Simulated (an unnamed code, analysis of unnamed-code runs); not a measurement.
# Migration in Ba2ZnF6 (I4/mmm): V_F hop (2.8 Å), charge +1, part 4 of 4

Aim: the barrier of one jump in Ba2ZnF6 (I4/mmm) at charge +1: V_F hop (2.8 Å). The model is a cell of 36 host atoms with 1 F taken out; F is the atom that moves.

unnamed code; plane-wave PAW DFT, LDA; nudged elastic band between two relaxed defect structures at fixed charge in a uniform background.

So far, barrier forward (eV): step 4 (nudged elastic band, charge +1) 0.334.

## Step 5: Single point at the top of the path, LDA

A single point at the top of the band gives the levels near the gap and the populations there.

This step: plane-wave PAW DFT, LDA; single point of a defect supercell on a structure of the LDA path.

Input file qp1.top.probe/input.yaml:

```yaml
crystal:
  lattice:
    - [0.0, -8.07388578, 0.0]
    - [8.07388578, 0.0, 0.0]
    - [-2.01847145, 2.01847145, 7.75712518]
  atoms:
    - { symbol: Ba, position: [0.40878648, 0.42373049, 0.70968839] }
    - { symbol: Ba, position: [0.07216332, 0.07572262, 0.29834471] }
[... 1 atom line left out ...]
    - { symbol: F, position: [0.34712544, 0.31656898, 0.25636105] }
[... 12 atom lines left out ...]
    - { symbol: F, position: [0.36584519, 0.63191403, 0.50814346] }
[... 1 atom line left out ...]
    - { symbol: Ba, position: [0.94324091, 0.42494905, 0.7131751] }
[... 3 atom lines left out ...]
    - { symbol: F, position: [0.7075623, 0.20235379, 0.75438091] }
[... 1 atom line left out ...]
    - { symbol: F, position: [0.65398575, 0.51197497, 0.62087206] }
[... 3 atom lines left out ...]
    - { symbol: Ba, position: [0.580859, 0.57797918, 0.32324596] }
    - { symbol: Zn, position: [0.75229162, 0.74907152, 0.00686005] }
[... 1 atom line left out ...]
    - { symbol: F, position: [0.78264973, 0.5079019, 0.00512716] }
    - { symbol: F, position: [0.62653255, 0.87562916, 0.52034642] }
    - { symbol: F, position: [0.88576181, 0.62802788, 0.50310289] }
    - { symbol: F, position: [0.50343636, 0.72265624, -0.03663904] }
total_charge: 1
basis:
  ecutwfc: 420
  xc_grid: 2
hamiltonian:
  xc: lda
kpoints:
  mp_grid: { grid: [1, 1, 1] }
scf:
  occupations: { method: fixed }
  max_iter: 60
output:
  forces: true
  eigenvalues: true
  eigenstates: { localisation: true }
  populations: true
  write_density: true
  write_potential: true
  volumetric_format: npy
  elf: true
checkpoint:
  write: "../qp1.top.probe.run"
  compress: false
  write_wavefunctions: false
  write_every: 100000
```

Run with:

```sh
$ dft run input.yaml --threads 4 --pin off --max-ram 7536MiB --backend cpu --events-out ev --progress --plain --runs-dir out
```

Numbers of over 12 decimals in the logs are rounded to 6 here.

What it wrote:

```text
[...]
Crystal: 35 atoms, lattice volume = 505.669 Å³
Basis set: ecut = 420 eV, 9911 PW (Γ), exchange–correlation on 108×108×120 points (8 copies of the dense FFT grid, shifted against one another)
Bands: 179, of which v1, the nominal top of the filled ones, is band 144 counted from 1 (143 counted from 0)
Symmetry: 1 space group operations
[...]
k-points: 1
[...]
SCF iter   1: F=—  HF=-77541.094802 eV  |F-HF|=—  |Δ(HF+E_count)|=         —  Δρ=1.07e-2  dr2=4.79e-1  ethr=1.77e-3  ⟨swp⟩=5.0  Hψ=651  notcnv=0  defer=33
[...]
SCF iter  10: F=-77540.949198 eV  HF=-77540.949198 eV  |F-HF|=3.64e-9  |Δ(HF+E_count)|=   4.37e-8  Δρ=2.37e-6  dr2=1.91e-8  ethr=3.47e-11  ⟨swp⟩=21.0  Hψ=1738  notcnv=0
SCF 1 converged in 10 iterations: F = -77540.949198 eV  dr2 = 1.91e-8
[...]
SCF converged after 10 iterations
Free energy (F): -77540.949198 eV
[...]
atom  23  F      0.00105398     0.00003108     0.00205752
  [... 1 atom left out ...]
  atom  25  F      0.00245649     0.00131148    -0.00184563
  [... 3 atoms left out ...]
  atom  29  Ba    -0.00186096    -0.00289387     0.00178558
  atom  30  Zn    -0.00581956    -0.00160783     0.00319213
  [... 1 atom left out ...]
  atom  32  F      0.00219518     0.00415986    -0.00215037
  atom  33  F      0.00013974     0.00290731    -0.00004032
  atom  34  F      0.00033093    -0.00270169    -0.00000075
  [... 1 atom left out ...]
  max |Σ_I F_I| component: 2.62e-5 eV/Å
--- Band table (eV) ---
[...]
--- Löwdin populations: 35 sites ---
  site symbol       q [e]
     0     Ba      8.2163
     1     Ba      8.2196
  [... 14 atoms left out ...]
    16      F      7.7595
  [... 1 atom left out ...]
    18     Ba      8.2187
  [... 3 atoms left out ...]
    22      F      7.7156
  [... 1 atom left out ...]
    24      F      7.7641
  [... 3 atoms left out ...]
    28     Ba      8.2153
    29     Zn     10.4952
  [... 1 atom left out ...]
    31      F      7.7116
    32      F      7.7599
    33      F      7.7600
  [... 1 atom left out ...]
  spilling = 0.008361 (of n_electrons = 288.000000)
[key lines of the parts left out:]
Fermi energy:    5.908156 eV
```

It took 4.1 s on 4 threads of Arm Neoverse V1, shared host; peak memory 0.59 GiB.

Numbers from this step:

* free energy: -77540.9492 eV

States next to the filling edge at the first k-point, on the run's own zero (eigenstates.tsv). The participation number counts the atoms that a state is spread over, of 35; bands count from 0.

```csv
spin,band,energy (eV),occupation,participation,largest share on,share
both,138,5.103,2.00,9.9,F25,0.18
both,139,5.147,2.00,12.9,F25,0.14
both,140,5.221,2.00,5.5,F25,0.31
both,141,5.607,2.00,10.3,Zn30,0.18
both,142,5.875,2.00,8.7,Zn3,0.21
both,143,5.908,2.00,9.4,Zn21,0.23
both,144,10.419,0.00,17.6,Zn30,0.16
both,145,12.246,0.00,17.8,Zn30,0.14
both,146,12.491,0.00,12.0,Ba20,0.21
both,147,12.889,0.00,20.9,Zn12,0.10
both,148,12.988,0.00,26.9,Ba20,0.07
```

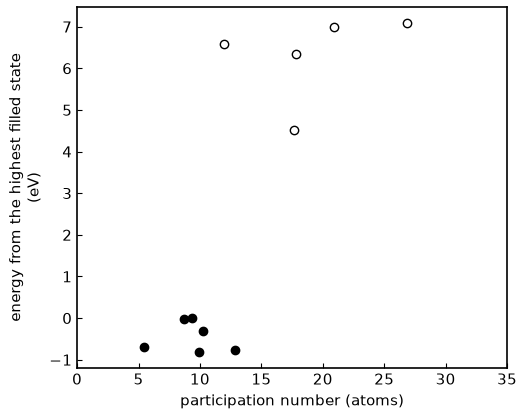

States next to the filling edge at the first k-point: energy against spread. Filled marks are occupied, open marks empty.

Under LDA at the zone centre alone, the highest filled state is spread over 9 of 35 atoms, and the lowest empty one, 4.51 eV above it, is spread over 18 of 35 atoms.

Löwdin populations of the atoms near the centre, and their excess over far atoms of the same element, which can also hold differences between inequivalent host sites (the log counts sites from 0):

```csv
atom,distance from the centre (Å),electrons,excess
F25,0.16,7.764,0.037
Ba19,2.46,8.219,0.001
Ba1,2.48,8.216,-0.002
F34,2.53,7.760,0.033
F17,2.54,7.760,0.033
Ba29,2.57,8.215,-0.003
F23,3.08,7.716,-0.011
F32,3.08,7.712,-0.015
```

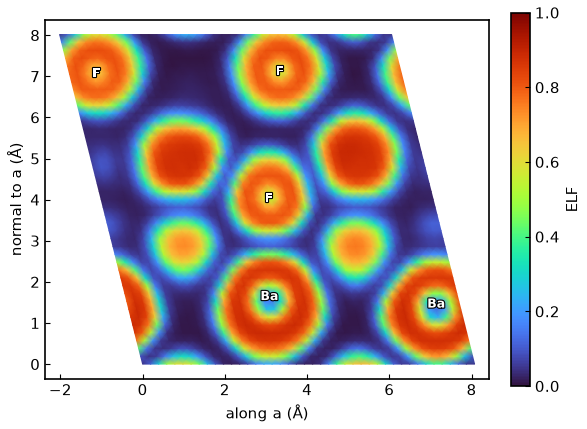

ELF in the ac plane at fractional y = 0.532, through the centre, with atoms of Ba and F within 0.45 Å of it. It is the smooth field of the valence electrons, not physical close to the nuclei.

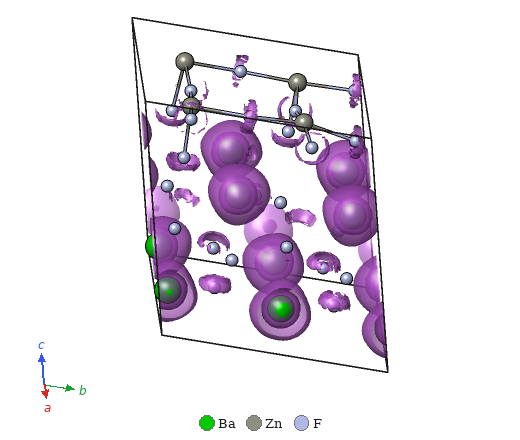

Surface of ELF = 0.82.

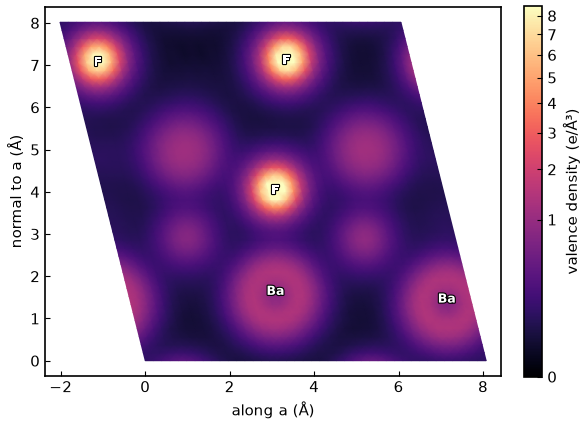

Valence density in the ac plane at fractional y = 0.532, through the centre, with atoms of Ba and F within 0.45 Å of it. It is the smooth field of the valence electrons, not physical close to the nuclei. The colour scale is stretched toward low values.

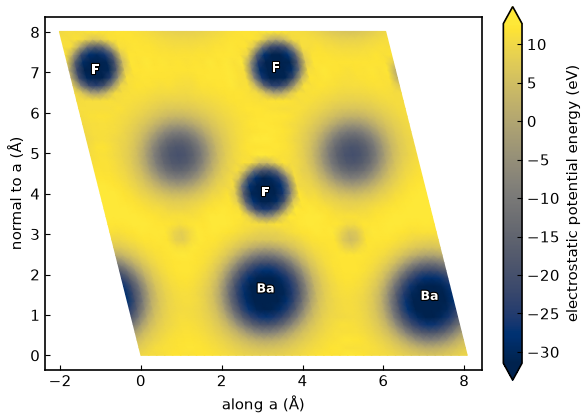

Electrostatic potential energy in the ac plane at fractional y = 0.532, through the centre, with atoms of Ba and F within 0.45 Å of it. With pseudopotentials it is smooth inside the atoms' cores, unlike the true potential.

The distance between the highest filled and the lowest empty level goes from 4.38 eV at the start to 4.51 eV at the top.

## Step 6: Saddle search from image 3

A minimum-mode search from an image of the band needs no end points, and checks the top by another method.

This step: plane-wave PAW DFT, LDA; minimum-mode saddle search in a defect supercell, started from an image of the band.

Input file qp1.saddle/input.yaml:

```yaml
crystal:
  lattice:
    - [0.0, -8.07388578, 0.0]
    - [8.07388578, 0.0, 0.0]
    - [-2.01847145, 2.01847145, 7.75712518]
  atoms:
    - { symbol: Ba, position: [0.40878648, 0.42373049, 0.70968839] }
    - { symbol: Ba, position: [0.07216332, 0.07572262, 0.29834471] }
    - { symbol: Zn, position: [0.25640536, 0.25122628, 0.0111208] }
    - { symbol: F, position: [0.34712544, 0.31656898, 0.25636105] }
    - { symbol: F, position: [0.17783436, 0.18215615, 0.76282066] }
    - { symbol: F, position: [0.27979175, 0.00199907, 0.01510237] }
    - { symbol: F, position: [0.12116414, 0.37081026, 0.49073052] }
    - { symbol: F, position: [0.37599988, 0.1292214, 0.50203074] }
    - { symbol: F, position: [0.00920511, 0.23630948, 0.03185628] }
    - { symbol: Ba, position: [0.41439924, 0.93221545, 0.70613821] }
    - { symbol: Ba, position: [0.07755672, 0.57615524, 0.30037423] }
    - { symbol: Zn, position: [0.25248069, 0.74983794, -4.279e-05] }
    - { symbol: F, position: [0.32652398, 0.80301614, 0.24202343] }
    - { symbol: F, position: [0.1848198, 0.69463403, 0.75755896] }
    - { symbol: F, position: [0.22781173, 0.49886793, -0.00099707] }
    - { symbol: F, position: [0.1220322, 0.87840872, 0.49298729] }
    - { symbol: F, position: [0.36584519, 0.63191403, 0.50814346] }
    - { symbol: F, position: [-0.00980097, 0.76847994, -0.01203471] }
    - { symbol: Ba, position: [0.94324091, 0.42494905, 0.7131751] }
    - { symbol: Ba, position: [0.57264284, 0.06601041, 0.30629552] }
    - { symbol: Zn, position: [0.74877549, 0.24947057, -0.00354213] }
    - { symbol: F, position: [0.77858909, 0.29537663, 0.23878655] }
    - { symbol: F, position: [0.7075623, 0.20235379, 0.75438091] }
    - { symbol: F, position: [0.72677585, -0.0244201, -0.04471047] }
    - { symbol: F, position: [0.65398575, 0.51197497, 0.62087206] }
    - { symbol: F, position: [0.87072709, 0.13314919, 0.49851462] }
    - { symbol: F, position: [0.49453296, 0.26144558, -0.02724103] }
    - { symbol: Ba, position: [0.92988104, 0.9321655, 0.70087779] }
    - { symbol: Ba, position: [0.580859, 0.57797918, 0.32324596] }
    - { symbol: Zn, position: [0.75229162, 0.74907152, 0.00686005] }
    - { symbol: F, position: [0.79653928, 0.82359052, 0.25059993] }
    - { symbol: F, position: [0.78264973, 0.5079019, 0.00512716] }
    - { symbol: F, position: [0.62653255, 0.87562916, 0.52034642] }
    - { symbol: F, position: [0.88576181, 0.62802788, 0.50310289] }
    - { symbol: F, position: [0.50343636, 0.72265624, -0.03663904] }
total_charge: 1
basis:
  ecutwfc: 420
  xc_grid: 2
hamiltonian:
  xc: lda
kpoints:
  mp_grid: { grid: [1, 1, 1] }
scf:
  occupations: { method: fixed }
  max_iter: 60
output:
  forces: true
saddle:
  mode_guess:
    - [0.0046, -0.0049, 0.0106]
    - [-0.0075, 0.0127, 0.0153]
[... 1 atom line left out ...]
    - [0.0035, -0.0641, 0.0172]
[... 12 atom lines left out ...]
    - [-0.0219, 0.0004, -0.0301]
[... 1 atom line left out ...]
    - [0.0004, -0.0123, 0.014]
[... 3 atom lines left out ...]
    - [0.0603, 0.0003, 0.0033]
[... 1 atom line left out ...]
    - [0.622, -0.0136, 0.7253]
[... 3 atom lines left out ...]
    - [0.013, -0.0119, 0.0294]
    - [-0.0453, -0.0068, -0.1244]
[... 1 atom line left out ...]
    - [-0.0432, -0.02, 0.103]
    - [0.0229, -0.0078, -0.023]
    - [-0.0225, -0.0108, -0.0297]
    - [0.0027, 0.0341, 0.0628]
  f_tol: 0.03
  max_steps: 40
  order_check: false
```

What it wrote:

```text
[...]
Warning: saddle: disabling space-group detection — the unstable mode generally breaks the start geometry's symmetry, and a symmetrised force would hide it, so no spatial operation reduces the k-mesh or symmetrises the density; [...]
[...]
saddle search: every force call converges dr2 to 1.0e-10 eV
Crystal: 35 atoms, lattice volume = 505.669 Å³
Basis set: ecut = 420 eV, 9911 PW (Γ), exchange–correlation on 108×108×120 points (8 copies of the dense FFT grid, shifted against one another)
Bands: 179, of which v1, the nominal top of the filled ones, is band 144 counted from 1 (143 counted from 0)
Symmetry: 1 space group operations
k-points: 1
[...]
SCF iter   1: F=—  HF=-77541.096695 eV  |F-HF|=—  |Δ(HF+E_count)|=         —  Δρ=1.07e-2  dr2=4.79e-1  ethr=1.77e-3  ⟨swp⟩=5.0  Hψ=608  notcnv=0  defer=32
[...]
- { symbol: Ba, position: [0.943828, 0.425097, 0.713650] }
    - { symbol: Ba, position: [0.572466, 0.066593, 0.307110] }
    - { symbol: Zn, position: [0.748689, 0.248829, -0.003590] }
[...]
- { symbol: Ba, position: [0.930328, 0.931660, 0.700033] }
    - { symbol: Ba, position: [0.581448, 0.578108, 0.323664] }
    - { symbol: Zn, position: [0.751899, 0.749438, 0.007070] }
[...]
- { symbol: F, position: [0.773060, 0.507781, 0.005971] }
    - { symbol: F, position: [0.626548, 0.875826, 0.520934] }
    - { symbol: F, position: [0.886414, 0.627778, 0.502526] }
    - { symbol: F, position: [0.502374, 0.729644, -0.040130] }
  unstable mode:
  mode_guess:
    - [-0.01107325, -0.01020011, -0.01514373]
    - [-0.02045037, 0.01461190, -0.00358069]
    - [-0.01457889, -0.00445475, -0.00730497]
    - [-0.01096102, -0.05872642, -0.00377107]
    - [-0.03420207, 0.00861694, -0.00736071]
[...]
- [-0.05281294, -0.01767037, 0.08240107]
    - [0.01937943, -0.00407267, -0.04331456]
    - [-0.03773525, -0.02409464, -0.05484557]
    - [-0.00558713, 0.03026711, 0.03359674]
[key lines of the parts left out:]
SCF converged after 10 iterations
Free energy (F): -77540.950194 eV
Fermi energy:    5.919385 eV
```

Run time: 3 min. Hardware: 4 threads; peak memory 0.61 GiB.

Read from the output:

```
free energy     : -77540.9502 eV
barrier forward : 0.3333 eV
barrier of band : 0.3343 eV
```

This gives 0.333 eV against the band's 0.334 eV: both methods end at the same energy.

## Step 7: Outcome

```json
{"barrier forward": "0.33 eV", "barrier backward": "0.74 eV", "end less start": "-0.41 eV", "hop length": "2.49 Å", "band iterations, as the log counts them": "12", "saddle search from image 3": "0.33 eV"}
```

The top of the band lies 0.33 eV above the start and 0.74 eV above the end. The ends differ by 0.41 eV, so they aren't like places or like states; the smaller barrier is only the way out of the higher one. With an assumed prefactor of 1e13 per second it gives one hop a second along this one path at about 130 K; whether such hops link up through the crystal wasn't checked. At the top F25 stands 2.43 Å from its nearest Ba, 0.10 Å closer than at the start. No image-charge correction is applied; it largely cancels along a path if the charge stays localised alike. Limits: sampling at the zone centre alone can move energies of charged and open-shell states by tenths of an eV or more in cells of this size; periodic copies of the defect are only 8.1 Å apart; spin–orbit coupling, which can matter with heavy atoms, is left out.

[Logs are printed without paths, hosts, clocks, repeated set-up lines and the standing remarks that a program may print on its own settings, such as how far it seeks lower states.]

[Hosts, paths, dates, database ids (printed as entryN), source tags and the programs' standing remarks are cut or masked in the printed files.]
